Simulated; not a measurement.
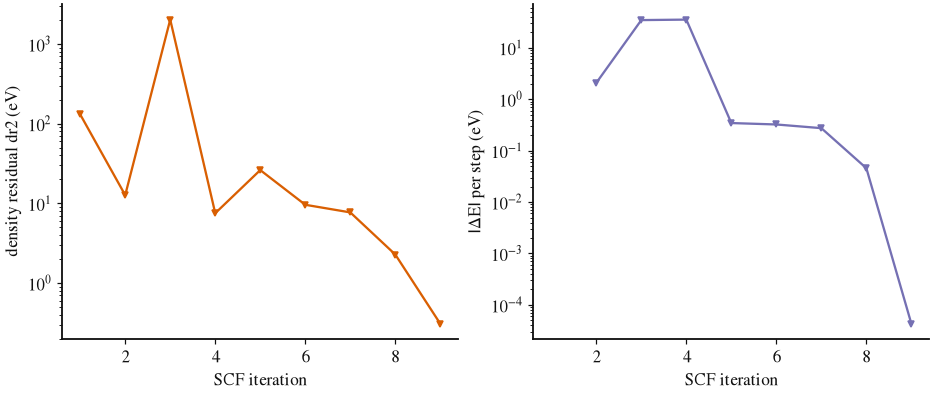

The plot shows the SCF iterations of a calculation: density residual dr2, step-to-step change of the Harris–Foulkes energy.

Ti5C (slab, 6 atoms in the cell), run with an electronic-structure code.

```
crystal:
  lattice:
    - [2.935796943, 0.0, 0.0]
    - [-1.4678984715, 2.542474733, 0.0]
    - [0.0, 0.0, 28.2723858137]
  atoms:
    - { symbol: Ti, position: [0.6666666667, 0.3333333333, 0.3006467178] }
    - { symbol: Ti, position: [0.3333333333, 0.6666666667, 0.3826382578] }
    - { symbol: Ti, position: [0.6666666667, 0.3333333333, 0.4651113222] }
    - { symbol: Ti, position: [0.3333333333, 0.6666666667, 0.5494892943] }
    - { symbol: Ti, position: [0.6666666667, 0.3333333333, 0.6254777747] }
    - { symbol: C, position: [0.6666666667, 0.8333333333, 0.6774355901] }
basis:
  ecutwfc: 500
kpoints:
  mp_grid: { grid: [12, 12, 1] }
hamiltonian:
  xc: r2scan
  pseudopotentials: { kind: paw_fr }
scf:
  occupations: { method: gaussian, width: 0.1 }
output:
  forces: true
  eigenvalues: true
  stress: true
efield:
  axis: 3
  dipole_correction: true
  ramp_width: 0.04
magnetization:
  noncollinear: true
  spin_orbit: true
```

Command:
```bash
dft run input.yaml --threads 2 --pin off --max-ram 5120MiB --backend cpu --events-out ev --progress --plain --runs-dir out
```

**How did this run end?**

It did not finish: the time limit cut it off after 9 iterations. The residual first shoots up to about 2 × 10³ at step 3. It is still falling at the last step (down to 0.3).

**Read the residual at the first and at the last step drawn.**

It starts near 130 and ends near 0.3 eV.

Run time: the run behind this (6 atoms in its input) was stopped at its time limit after 2.9 min of wall time on 2 threads of Intel Xeon Platinum 8488C (Sapphire Rapids), with a peak memory of 2.7 GiB. The host was shared, so the time is rough. The program was a development build.
